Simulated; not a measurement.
## Energy of AlFe along a strain of the cell

System: AlFe (Pm-3m, 2 atoms in the cell).
Method: Kohn-Sham DFT of a periodic cell, PBEsol, all-electron LAPW, scalar-relativistic, spin-polarised.

The 5 runs differ only in the geometry, by a strain of the cell at fixed fractional positions. Against run 3, the strain is εzz = η. The structure derives from an entry of the Crystallography Open Database.

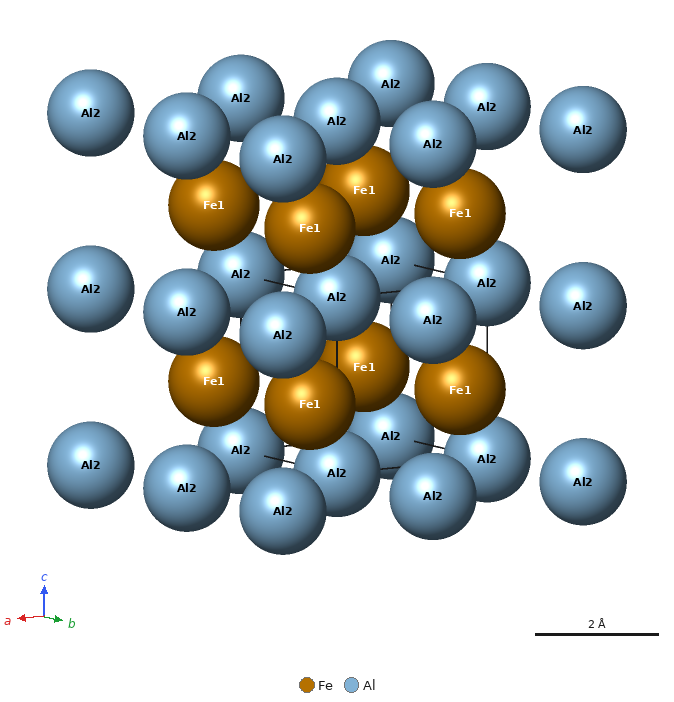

Figure 1. The structure of run 3 (spheres-only view of the cell of the calculation, repeated 2 × 2 × 2, seen at an oblique angle; atoms are numbered from 1 in the order of the input).

**Input of run 3**
```yaml
crystal:
  lattice:
    - [2.91, 0.0, 0.0]
    - [0.0, 2.91, 0.0]
    - [0.0, 0.0, 2.91]
  atoms:
    - { symbol: Fe, position: [0.5, 0.5, 0.5], spin: 3.0 }
    - { symbol: Al, position: [0.0, 0.0, 0.0] }
kpoints:
  mp_grid: { grid: [9, 9, 9] }
scf:
  occupations: { method: fermi_dirac, width: 0.05 }
hamiltonian:
  xc: pbesol
  pseudopotentials: { kind: all_electron, lapw: { basis_error: 0.001 } }
magnetization:
  spin_polarized: true
output:
  forces: true
  stress: true
  eigenvalues: true
```

Command:
```bash
dft run input.yaml --threads 2 --pin off --max-ram 6144MiB --backend cpu --events-out ev --progress --plain --runs-dir out
```

Lattice vectors (Å) and fractional positions of run 3:
```
   2.910000    0.000000    0.000000
   0.000000    2.910000    0.000000
   0.000000    0.000000    2.910000
Fe  0.500000  0.500000  0.500000
Al  0.000000  0.000000  0.000000
```

Run 2 differs from it as follows:
```diff
-    - [0.0, 0.0, 2.91]
+    - [0.0, 0.0, 2.8518]
```

**Results, with one run withheld**

| run | strain parameter η (%) | free energy per atom, from the lowest run given (meV) | pressure (GPa) |
| --- | --- | --- | --- |
| 1 | −4.0000 | 0.00 | −4.80 |
| 2 | −2.0000 | ? | ? |
| 3 | 0.0000 | 20.80 | −11.27 |
| 4 | 2.0000 | 41.08 | −13.87 |
| 5 | 4.0000 | 66.64 | −16.06 |

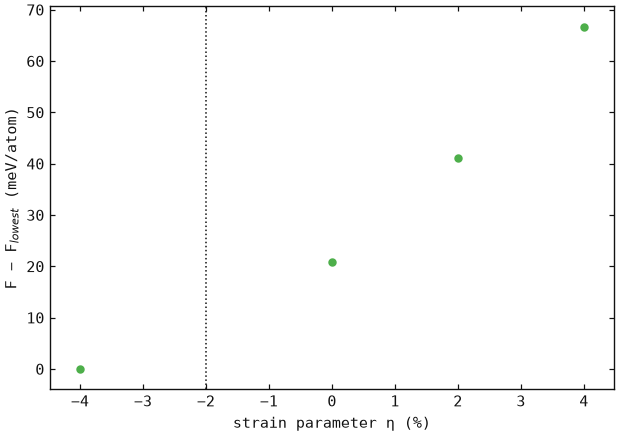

Figure 2. Free energy per atom of the runs given; the dotted line marks run 2.

Fit the runs given and predict run 2.

A quadratic polynomial in the coordinate, fitted to the 4 runs given, misses them by at most 0.28 meV per atom. With x = η − 0.5000, it reads F = 25.381 + 9.1192 x + 0.77136 x² (meV per atom). At run 2 it gives 7.40 meV per atom, and the run itself gives 6.72. The fit has no minimum inside this range. So low a polynomial doesn't follow these energies more closely.

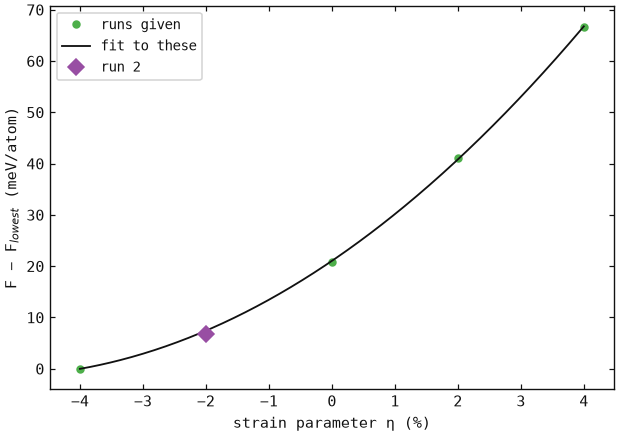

Figure 3. The fit and the withheld run.

**Output, shortened to warnings, some set-up lines, iterations and results (run 2)**
```
Basis set: ecut = 251.4673853563456 eV, 219 PW (Γ), exchange–correlation at level 2
Symmetry: 16 space group operations
k-points: 75 of 729
Initial density: superposition of atomic densities (chi_scale 0.1, normalization cell)
[...]
SCF iter   1: F=—  HF=-41198.140203 eV  |F-HF|=—  |Δ(HF+E_count)|=         —  Δρ=6.27e-2 (↑4.99e-2 ↓6.27e-2)  dr2=2.85e-1  dr2_m=6.68e-1  M=1.019 μB ∫|m|=1.243 μB  β_m=0.30  …
SCF iter   2: F=—  HF=-41198.003262 eV  |F-HF|=—  |Δ(HF+E_count)|=   1.37e-1  Δρ=4.82e-2 (↑3.74e-2 ↓4.82e-2)  dr2=1.97e-1  dr2_m=3.84e-1  M=0.926 μB ∫|m|=1.125 μB  β_m=0.65  …
SCF iter   3: F=—  HF=-41197.723096 eV  |F-HF|=—  |Δ(HF+E_count)|=   2.80e-1  Δρ=2.98e-3 (↑2.34e-3 ↓2.98e-3)  dr2=2.64e-3  dr2_m=8.00e-4  M=0.646 μB ∫|m|=0.774 μB  β_m=0.82  …
SCF iter   4: F=—  HF=-41197.746755 eV  |F-HF|=—  |Δ(HF+E_count)|=         —  Δρ=3.10e-3 (↑2.51e-3 ↓3.10e-3)  dr2=1.09e-2  dr2_m=2.36e-5  M=0.653 μB ∫|m|=0.772 μB  β_m=0.82  …
SCF iter   5: F=—  HF=-41197.732618 eV  |F-HF|=—  |Δ(HF+E_count)|=   1.41e-2  Δρ=1.33e-3 (↑1.33e-3 ↓7.44e-4)  dr2=1.21e-3  dr2_m=2.08e-5  M=0.651 μB ∫|m|=0.764 μB  β_m=0.71  …
SCF iter   6: F=—  HF=-41197.731252 eV  |F-HF|=—  |Δ(HF+E_count)|=   1.37e-3  Δρ=4.24e-4 (↑4.24e-4 ↓1.86e-4)  dr2=1.07e-4  dr2_m=3.77e-6  M=0.650 μB ∫|m|=0.759 μB  β_m=0.85  …
SCF iter   7: F=—  HF=-41197.731204 eV  |F-HF|=—  |Δ(HF+E_count)|=   4.76e-5  Δρ=4.70e-5 (↑4.70e-5 ↓1.86e-5)  dr2=3.41e-7  dr2_m=1.84e-7  M=0.650 μB ∫|m|=0.756 μB  β_m=0.87  …
SCF iter   8: F=—  HF=-41197.731204 eV  |F-HF|=—  |Δ(HF+E_count)|=   3.12e-7  Δρ=4.95e-6 (↑2.82e-6 ↓4.95e-6)  dr2=5.09e-9  dr2_m=2.78e-9  M=0.650 μB ∫|m|=0.755 μB  β_m=0.80  …
SCF iter   9: F=—  HF=-41197.731204 eV  |F-HF|=—  |Δ(HF+E_count)|=   2.88e-9  Δρ=1.78e-6 (↑8.42e-7 ↓1.78e-6)  dr2=2.14e-9  dr2_m=8.35e-11  M=0.650 μB ∫|m|=0.755 μB  β_m=0.86  …
SCF iter  10: F=-41197.731204 eV  HF=-41197.731204 eV  |F-HF|=3.40e-9  |Δ(HF+E_count)|=   6.22e-9  Δρ=7.46e-7 (↑5.33e-7 ↓7.46e-7)  dr2=5.20e-10  dr2_m=4.56e-12  M=0.650 μB …
SCF 1 converged in 10 iterations: F = -41197.731204 eV  dr2 = 5.20e-10
SCF converged after 10 iterations
Magnetization: 0.6495 μB (13.8248 up, 13.1752 down)
Absolute magnetization: 0.7552 μB (∫|ρ↑−ρ↓|)
Spin contamination: 0.0072 ħ² per cell (⟨S²⟩ above its minimum at these occupations)
Per-site moments (μB) at R_I (Å): [(0.7016628745464804, 1.3526889915695444), (-0.028055482678132293, 1.1507567584361698)]
Free energy (F): -41197.731204 eV
Harris-Foulkes:  -41197.731204 eV  (|F-HF|=3.40e-9)
Internal energy: -41197.713273 eV  (E = F + TS)
E sigma→0 (E₀):  -41197.722238 eV
Entropy (-TS):   -0.017931 eV (-8.966 meV/atom)
Fermi energy:    15.002029 eV
--- Per-component energies (eV) ---
  E_band       = -691.440490
  E_kinetic    = 41678.051559
  E_xc         = -1985.197158
  E_electrostatic = -80890.567673  (all electrons and nuclei)
  E_smearing   = -0.017931  (= −TS)
  E_closure    = 0.000000  (closes the sum)
  E_atoms      = -41183.188287  (free atoms, spherical and without spin; not in F)
  Σ components = -41197.731204   (vs F -41197.731204, Δ=0.00e0)
  Basis errors (estimates in eV, not in F): energy 2.9e-4 per atom: plane waves 2.5e-4 (1.3e-4 summed), levels above the bands 6.5e-62, relativity 6.0e-9, radial functions 4.9e-5, core shells 9.5e-10; eigenvalues (radial functions only) 2.0e-6; not estimated: angular momenta, meshes, grids; target …
--- Forces (eV/Å), atoms counted from 1 ---
  atom   1  Fe     0.00000000     0.00000000     0.00000000
  atom   2  Al    -0.00000000     0.00000000     0.00000000
  max |Σ_I F_I| component: 5.18e-31 eV/Å
--- Stress (GPa, compression-positive) ---
       -8.952077       0.000000       0.000000
        0.000000      -8.952077       0.000000
        0.000000       0.000000      -6.901426
  P = ⅓ Tr σ = -8.2685 GPa (-82.685 kbar)
```

Cost: 5 timed runs behind this (PBEsol single point; inputs of 2 atoms) needed 16 to 32 s of wall time each (median 29 s), on 2 threads of Intel Xeon at 2.5 GHz (Skylake/Cascade Lake). The hosts were shared, and the program was a development build.
